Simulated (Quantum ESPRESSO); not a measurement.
# Angle-resolved view of trilayer ABC graphene, part 3 of 7

Wanted: the bands by layer, the work function or ionisation potential, and valence spectra of trilayer ABC graphene.

From the literature, measured:
- Work function, 3 ML region: 4.45 eV (threshold X-PEEM, erfc fit, Schottky corrected; furnace (CCS) grown on 6H-SiC(000-1), 3 ML region; local micron-scale region on SiC; graphene electron-doped by interface charge transfer; Schottky-corrected threshold). “Microscopic correlation between chemical and electronic states in epitaxial graphene on SiC(000-1)”, 2011, arxiv:1104.1359.

Quantum ESPRESSO 7.5; DFT, PBEsol, plane waves, ultrasoft GBRV pseudopotentials, scalar-relativistic.

So far, gap on the k-mesh (eV): step 2 (the crystal that the slab is cut from) 0.765.

## Step 4: Self-consistent run

The self-consistent run comes first.

scf.in reads:

```
&control
  calculation = 'scf'
  prefix = 'pes'
  outdir = './tmp'
  pseudo_dir = './pp'
  tprnfor = .true.
/
&system
  ibrav = 0
  nat = 6
  ntyp = 1
  ecutwfc = 40.0
  ecutrho = 200.0
  occupations = 'smearing'
  nbnd = 20
  smearing = 'fd'
  degauss = 0.00367
/
&electrons
  conv_thr = 6e-09
  mixing_beta = 0.3
  electron_maxstep = 120
  mixing_mode = 'local-TF'
/
ATOMIC_SPECIES
C 12.0110 c_pbesol_v1.2.uspp.F.UPF
CELL_PARAMETERS angstrom
 2.456057480 0.000000000 0.000000000
 -1.228028740 2.127007180 0.000000000
 0.000000000 0.000000000 21.747576000
ATOMIC_POSITIONS crystal
C 0.000000000 0.000000000 0.653904770
C 0.333333330 0.666666670 0.653880400
C 0.333333330 0.666666670 0.500026090
C 0.666666670 0.333333330 0.499973910
C 0.666666670 0.333333330 0.346119600
C 0.000000000 0.000000000 0.346095230
K_POINTS automatic
18 18 1 0 0 0
```

On the command line:

```bash
$ OMP_NUM_THREADS=1 mpirun -n 8 pw.x -nk 8 -in scf.in > scf.out
```

Output:

```text
[banner, memory and clock lines left out]
Program PWSCF v.7.5 starts

          URL

     Message from routine setup:
     using ibrav=0 with symmetry is DISCOURAGED, use correct ibrav instead

     G-vector sticks info

     bravais-lattice index     =            0
     lattice parameter (alat)  =       4.6413  a.u.
     unit-cell volume          =     766.6814 (a.u.)^3
     number of atoms/cell      =            6
     number of atomic types    =            1
     number of electrons       =        24.00
     number of Kohn-Sham states=           20
     kinetic-energy cutoff     =      40.0000  Ry
     charge density cutoff     =     200.0000  Ry
     scf convergence threshold =      6.0E-09
     mixing beta               =       0.3000
     number of iterations used =            8  local-TF  mixing
     Exchange-correlation= SLA  PW   PSX  PSC
                           (   1   4  10   8   0   0   0)

     celldm(1)=   4.641276  celldm(2)=   0.000000  celldm(3)=   0.000000
     celldm(4)=   0.000000  celldm(5)=   0.000000  celldm(6)=   0.000000

     crystal axes: (cart. coord. in units of alat)
               a(1) = (   1.000000   0.000000   0.000000 )
               a(2) = (  -0.500000   0.866025   0.000000 )
               a(3) = (   0.000000   0.000000   8.854669 )

     reciprocal axes: (cart. coord. in units 2 pi/alat)
               b(1) = (  1.000000  0.577351 -0.000000 )
               b(2) = (  0.000000  1.154701  0.000000 )
               b(3) = (  0.000000 -0.000000  0.112935 )

     PseudoPot. # 1 for C  read from file:
     ./pp/c_pbesol_v1.2.uspp.F.UPF
     Pseudo is Ultrasoft + core correction, Zval =  4.0
     Generated by new atomic code, or converted to UPF format
     Using radial grid of  721 points,  4 beta functions with:
                l(1) =   0
                l(2) =   0
                l(3) =   1
                l(4) =   1
     Q(r) pseudized with  8 coefficients,  rinner =    1.100   1.100   1.100

     atomic species   valence    mass     pseudopotential
     C                 4.00    12.01100     C ( 1.00)

     12 Sym. Ops., with inversion, found

   Cartesian axes

     site n.     atom                  positions (alat units)
         1        C      tau(   1) = (   0.0000000   0.0000000   5.7901103  )
         2        C      tau(   2) = (  -0.0000000   0.5773500   5.7898945  )
         3        C      tau(   3) = (  -0.0000000   0.5773500   4.4275655  )
         4        C      tau(   4) = (   0.5000000   0.2886750   4.4271035  )
         5        C      tau(   5) = (   0.5000000   0.2886750   3.0647745  )
         6        C      tau(   6) = (   0.0000000   0.0000000   3.0645587  )

     number of k points=    37  Fermi-Dirac smearing, width (Ry)=  0.0037
                       cart. coord. in units 2pi/alat
        k(    1) = (   0.0000000   0.0000000   0.0000000), wk =   0.0061728
        k(    2) = (   0.0000000   0.0641501   0.0000000), wk =   0.0370370
        k(    3) = (   0.0000000   0.1283001   0.0000000), wk =   0.0370370
        k(    4) = (   0.0000000   0.1924502   0.0000000), wk =   0.0370370
        k(    5) = (   0.0000000   0.2566002   0.0000000), wk =   0.0370370
        k(    6) = (   0.0000000   0.3207503   0.0000000), wk =   0.0370370
        k(    7) = (   0.0000000   0.3849004   0.0000000), wk =   0.0370370
        k(    8) = (   0.0000000   0.4490504   0.0000000), wk =   0.0370370
        k(    9) = (   0.0000000   0.5132005   0.0000000), wk =   0.0370370
        k(   10) = (   0.0000000  -0.5773505   0.0000000), wk =   0.0185185
        k(   11) = (   0.0555556   0.0962251   0.0000000), wk =   0.0370370
        k(   12) = (   0.0555556   0.1603751   0.0000000), wk =   0.0740741
        k(   13) = (   0.0555556   0.2245252   0.0000000), wk =   0.0740741
        k(   14) = (   0.0555556   0.2886753   0.0000000), wk =   0.0740741
        k(   15) = (   0.0555556   0.3528253   0.0000000), wk =   0.0740741
        k(   16) = (   0.0555556   0.4169754   0.0000000), wk =   0.0740741
[...]
k(   30) = (   0.1666667   0.5452755   0.0000000), wk =   0.0740741
        k(   31) = (   0.2222222   0.3849004   0.0000000), wk =   0.0370370
        k(   32) = (   0.2222222   0.4490504   0.0000000), wk =   0.0740741
        k(   33) = (   0.2222222   0.5132005   0.0000000), wk =   0.0740741
        k(   34) = (   0.2222222   0.5773505   0.0000000), wk =   0.0370370
        k(   35) = (   0.2777778   0.4811254   0.0000000), wk =   0.0370370
        k(   36) = (   0.2777778   0.5452755   0.0000000), wk =   0.0740741
        k(   37) = (   0.3333333   0.5773505   0.0000000), wk =   0.0123457

     Dense  grid:    36713 G-vectors     FFT dimensions: (  24,  24, 192)

     Smooth grid:    26313 G-vectors     FFT dimensions: (  20,  20, 180)

     Initial potential from superposition of free atoms

     starting charge      23.9998, renormalised to      24.0000

     negative rho (up, down):  3.371E-04 0.000E+00
     Starting wfcs are   24 randomized atomic wfcs

     per-process dynamical memory:    30.7 Mb

     Self-consistent Calculation

     iteration #  1     ecut=    40.00 Ry     beta= 0.30
     Davidson diagonalization with overlap
     ethr =  1.00E-02,  avg # of iterations =  5.2

     negative rho (up, down):  2.621E-06 0.000E+00

     total energy              =     -69.02009351 Ry
     estimated scf accuracy    <       0.58006982 Ry

     iteration #  2     ecut=    40.00 Ry     beta= 0.30
     Davidson diagonalization with overlap
     ethr =  2.42E-03,  avg # of iterations =  1.4

     total energy              =     -68.79272861 Ry
     estimated scf accuracy    <       0.37971226 Ry

     iteration #  3     ecut=    40.00 Ry     beta= 0.30
     Davidson diagonalization with overlap
     ethr =  1.58E-03,  avg # of iterations =  3.6

     total energy              =     -68.85703487 Ry
     estimated scf accuracy    <       0.02082590 Ry

     iteration #  4     ecut=    40.00 Ry     beta= 0.30
     Davidson diagonalization with overlap
     ethr =  8.68E-05,  avg # of iterations =  6.8

     total energy              =     -68.85093814 Ry
     estimated scf accuracy    <       0.02749418 Ry

     iteration #  5     ecut=    40.00 Ry     beta= 0.30
     Davidson diagonalization with overlap
     ethr =  8.68E-05,  avg # of iterations =  4.8

     total energy              =     -68.84940012 Ry
     estimated scf accuracy    <       0.00808581 Ry

     iteration #  6     ecut=    40.00 Ry     beta= 0.30
     Davidson diagonalization with overlap
     ethr =  3.37E-05,  avg # of iterations =  6.5

[...]
ethr =  3.57E-08,  avg # of iterations =  7.4

     negative rho (up, down):  3.989E-04 0.000E+00

     total energy              =     -68.84910870 Ry
     estimated scf accuracy    <       0.00000205 Ry

     iteration # 14     ecut=    40.00 Ry     beta= 0.30
     Davidson diagonalization with overlap
     ethr =  8.55E-09,  avg # of iterations =  2.0

     negative rho (up, down):  1.624E-04 0.000E+00

     total energy              =     -68.84910649 Ry
     estimated scf accuracy    <       0.00000095 Ry

     iteration # 15     ecut=    40.00 Ry     beta= 0.30
     Davidson diagonalization with overlap
     ethr =  3.94E-09,  avg # of iterations =  4.4

     negative rho (up, down):  1.482E-04 0.000E+00

     total energy              =     -68.84910660 Ry
     estimated scf accuracy    <       0.00000006 Ry

     iteration # 16     ecut=    40.00 Ry     beta= 0.30
     Davidson diagonalization with overlap
     ethr =  2.61E-10,  avg # of iterations =  1.7

     negative rho (up, down):  1.302E-04 0.000E+00

     total energy              =     -68.84910657 Ry
     estimated scf accuracy    <       0.00000003 Ry

     iteration # 17     ecut=    40.00 Ry     beta= 0.30
     Davidson diagonalization with overlap
     ethr =  1.10E-10,  avg # of iterations =  2.0

     negative rho (up, down):  1.277E-04 0.000E+00

     total energy              =     -68.84910657 Ry
     estimated scf accuracy    <       0.00000001 Ry

     iteration # 18     ecut=    40.00 Ry     beta= 0.30
     Davidson diagonalization with overlap
     ethr =  4.96E-11,  avg # of iterations =  2.0

     negative rho (up, down):  1.285E-04 0.000E+00

     total energy              =     -68.84910656 Ry
     estimated scf accuracy    <          6.8E-09 Ry

     iteration # 19     ecut=    40.00 Ry     beta= 0.30
     Davidson diagonalization with overlap
     ethr =  2.83E-11,  avg # of iterations =  2.0

     negative rho (up, down):  1.279E-04 0.000E+00

     End of self-consistent calculation

          k = 0.0000 0.0000 0.0000 (  3311 PWs)   bands (ev):

   -18.7397 -18.6296 -18.5177  -7.4852  -6.8089  -6.0563  -2.0579  -2.0579
    -2.0519  -2.0519  -2.0449  -2.0449   4.4223   4.7053   5.3484   6.5594
     6.7356   8.9030   9.0691   9.3030

          k = 0.0000 0.0642 0.0000 (  3302 PWs)   bands (ev):

   -18.6657 -18.5561 -18.4447  -7.3952  -6.7208  -5.9704  -2.3595  -2.3508
    -2.3409  -2.2197  -2.2118  -2.2027   4.5210   4.8048   5.4474   6.6515
     6.8339   8.9944   9.1317   9.3459

          k = 0.0000 0.1283 0.0000 (  3298 PWs)   bands (ev):

   -18.4441 -18.3360 -18.2262  -7.1262  -6.4571  -5.7137  -3.1876  -3.1725
    -3.1563  -2.6471  -2.6360  -2.6236   4.8171   5.1031   5.7447   6.9281
     7.1288   9.2343   9.2710   9.4127

          k = 0.0000 0.1925 0.0000 (  3288 PWs)   bands (ev):

   -18.0760 -17.9703 -17.8630  -6.6809  -6.0212  -5.2901  -4.3765  -4.3534
    -4.3292  -3.2194  -3.2054  -3.1903   5.3100   5.5995   6.2400   7.3864
     7.6185   9.2372   9.2987   9.3932

          k = 0.0000 0.2566 0.0000 (  3294 PWs)   bands (ev):

   -17.5632 -17.4609 -17.3570  -6.0647  -5.7683  -5.7367  -5.7042  -5.4192
    -4.7065  -3.8258  -3.8098  -3.7926   5.9977   6.2906   6.9311   8.0006
     8.2845   8.7992   8.9796   9.0759

          k = 0.0000 0.3208 0.0000 (  3288 PWs)   bands (ev):

   -16.9087 -16.8107 -16.7112  -7.2477  -7.2075  -7.1663  -5.2866  -4.6627
    -4.3893  -4.3718  -4.3531  -3.9775   6.8715   7.0630   7.2705   7.4799
     7.7049   7.8383   8.7525   8.8885

          k = 0.0000 0.3849 0.0000 (  3268 PWs)   bands (ev):

   -16.1172 -16.0244 -15.9302  -8.7365  -8.6878  -8.6380  -4.8619  -4.8436
    -4.8240  -4.3659  -3.7743  -3.1313   5.5432   5.8742   6.2160   7.9325
     8.2580   8.6111   8.7216   8.8080

          k = 0.0000 0.4491 0.0000 (  3276 PWs)   bands (ev):

   -15.1973 -15.1106 -15.0227 -10.1802 -10.1236 -10.0661  -5.2155  -5.1965
    -5.1762  -3.3432  -2.8059  -2.2357   4.0099   4.3752   4.7581   8.4159
     8.5387   8.6725   9.2489   9.5733

          k = 0.0000 0.5132 0.0000 (  3272 PWs)   bands (ev):

[...]
8.4476   8.5916  10.6380  11.0110

          k = 0.0000-0.5774 0.0000 (  3292 PWs)   bands (ev):

[...]
8.4125   8.5595  12.1653  12.1788

          k = 0.0556 0.0962 0.0000 (  3301 PWs)   bands (ev):

[...]
7.0307   9.1742   9.2597   9.4584

          k = 0.0556 0.1604 0.0000 (  3297 PWs)   bands (ev):

[...]
7.4238   9.4445   9.4690   9.6606

          k = 0.0556 0.2245 0.0000 (  3292 PWs)   bands (ev):

[...]
8.0094   9.3872   9.4076   9.5179

          k = 0.0556 0.2887 0.0000 (  3296 PWs)   bands (ev):

[...]
8.1156   8.3461   8.5680   8.7863

          k = 0.0556 0.3528 0.0000 (  3272 PWs)   bands (ev):

[...]
7.7906   8.4051   9.0182   9.1618

          k = 0.0556 0.4170 0.0000 (  3282 PWs)   bands (ev):

[...]
8.7892   8.9274   9.0504   9.1237

          k = 0.0556 0.4811 0.0000 (  3289 PWs)   bands (ev):

[...]
k = 0.1667 0.5453 0.0000 (  3262 PWs)   bands (ev):

[...]
10.9508  11.1695  11.9243  12.0781

          k = 0.2222 0.3849 0.0000 (  3291 PWs)   bands (ev):

[...]
9.3970  10.0445  10.7973  11.2971

          k = 0.2222 0.4491 0.0000 (  3260 PWs)   bands (ev):

[...]
10.5600  11.1217  11.7583  11.9598

          k = 0.2222 0.5132 0.0000 (  3237 PWs)   bands (ev):

[...]
11.5766  11.7837  11.9759  12.3317

          k = 0.2222 0.5774 0.0000 (  3232 PWs)   bands (ev):

   -12.5912 -12.5542 -12.5142 -11.6899 -11.6638 -11.6432  -8.4023  -8.3633
    -8.3230  -0.6721  -0.4395  -0.1633   2.0659   2.1369   2.1585  11.7163
    11.8115  11.9106  12.3637  12.6595

          k = 0.2778 0.4811 0.0000 (  3247 PWs)   bands (ev):

   -13.4407 -13.3672 -13.2927 -10.3596 -10.3298 -10.2989  -8.8502  -8.8276
    -8.8068  -1.3350  -0.8859  -0.4183   2.4823   2.7147   2.9424  11.3803
    11.4473  11.6479  11.8092  12.9229

          k = 0.2778 0.5453 0.0000 (  3229 PWs)   bands (ev):

   -12.4724 -12.4127 -12.3526 -11.1971 -11.1597 -11.1204  -9.2959  -9.2655
    -9.2337  -0.3413  -0.0146   0.3189   1.6319   1.8206   2.0183  11.4117
    11.4945  11.5751  12.8391  13.4239

          k = 0.3333 0.5774 0.0000 (  3213 PWs)   bands (ev):

   -11.6704 -11.6704 -11.6194 -11.6180 -11.5718 -11.5718  -9.7417  -9.7417
    -9.7411   0.5726   0.5726   0.9115   0.9300   1.2675   1.2675  11.2688
    11.3603  11.3603  13.6022  13.6455

     the Fermi energy is     0.9207 ev

!    total energy              =     -68.84910656 Ry
     estimated scf accuracy    <          1.3E-09 Ry
     smearing contrib. (-TS)   =      -0.00006382 Ry
     internal energy E=F+TS    =     -68.84904274 Ry

     The total energy is F=E-TS. E is the sum of the following terms:
     one-electron contribution =    -849.09302010 Ry
     hartree contribution      =     431.03405630 Ry
     xc contribution           =     -21.66641224 Ry
     ewald contribution        =     370.87633330 Ry

     convergence has been achieved in  19 iterations

     negative rho (up, down):  1.279E-04 0.000E+00

     Forces acting on atoms (cartesian axes, Ry/au):

     atom    1 type  1   force =     0.00000000   -0.00000000    0.00092126
     atom    2 type  1   force =     0.00000000   -0.00000000    0.00089381
     atom    3 type  1   force =     0.00000000    0.00000000   -0.00001706
     atom    4 type  1   force =     0.00000000    0.00000000    0.00001706
     atom    5 type  1   force =     0.00000000    0.00000000   -0.00089381
     atom    6 type  1   force =     0.00000000   -0.00000000   -0.00092126

     Total force =     0.001815     Total SCF correction =     0.000011

     XML data file, charge density, pseudopotentials, collected wavefunctions

                                        0.00s GPU  (     530 calls)
```

Wall time 11 s (8 MPI ranks of Arm Neoverse V2, shared host).

Numbers from this step:

| Property | Result |
| --- | --- |
| free energy | -936.7398 eV |
| Fermi energy | 0.9207 eV |

## Step 5: Planar potential and vacuum level

pp.x writes the bare plus Hartree potential and average.x takes its planar mean, whose flat part in the vacuum is the vacuum level.

pp.in reads:

```
&inputpp
  prefix = 'pes'
  outdir = './tmp'
  filplot = 'v.dat'
  plot_num = 11
/
```

average.in reads:

```
1
v.dat
1.0
400
3
3.779
```

On the command line:

```bash
$ OMP_NUM_THREADS=1 pp.x -in pp.in > pp.out
$ OMP_NUM_THREADS=1 average.x < average.in > average.out
```

Output:

```text
[banner, memory and clock lines left out]
Program POST-PROC v.7.5 starts

          URL

     ./tmp/pes.save/

     IMPORTANT: XC functional enforced from input :
     Exchange-correlation= PBESOL
                           (   1   4  10   8   0   0   0)
     Any further DFT definition will be discarded
     Please, verify this is what you really want

     G-vector sticks info

     negative rho (up, down):  1.279E-04 0.000E+00

     Calling punch_plot, plot_num =  11
     Writing data to file  v.dat
     Message from routine chdens:
     namelist plot not found or invalid, exiting
```

The job ended after 1.2 s (1 MPI rank).

Numbers from this step:

```
work function, upper face : 4.336 eV
work function, lower face : 4.336 eV
```

From the Fermi level. The planar mean, electrostatic potential by z:

```csv
z (Å),"planar mean, electrostatic potential (eV)"
0,4.34
2,4.34
4,4.34
6,3.96
8,-10.3
10,0.648
12,2.81
14,-23.3
16,4.18
18,4.34
20,4.34
```

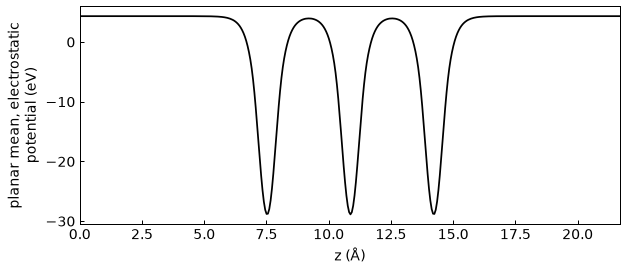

Planar mean, electrostatic potential, plotted against z.

(Part 3 of 7 ends here.)

[Logs are printed without paths, hosts, clocks, repeated set-up lines and the standing remarks that a program may print on its own settings, such as how far it seeks lower states.]

[Hosts, paths, dates, database ids (printed as entryN), source tags and the programs' standing remarks are cut or masked in the printed files.]

[Maps of the electrostatic potential energy from the unnamed code leave out the sawtooth potential of an applied field or a dipole correction, so their vacuum need not be flat; work functions include it.]
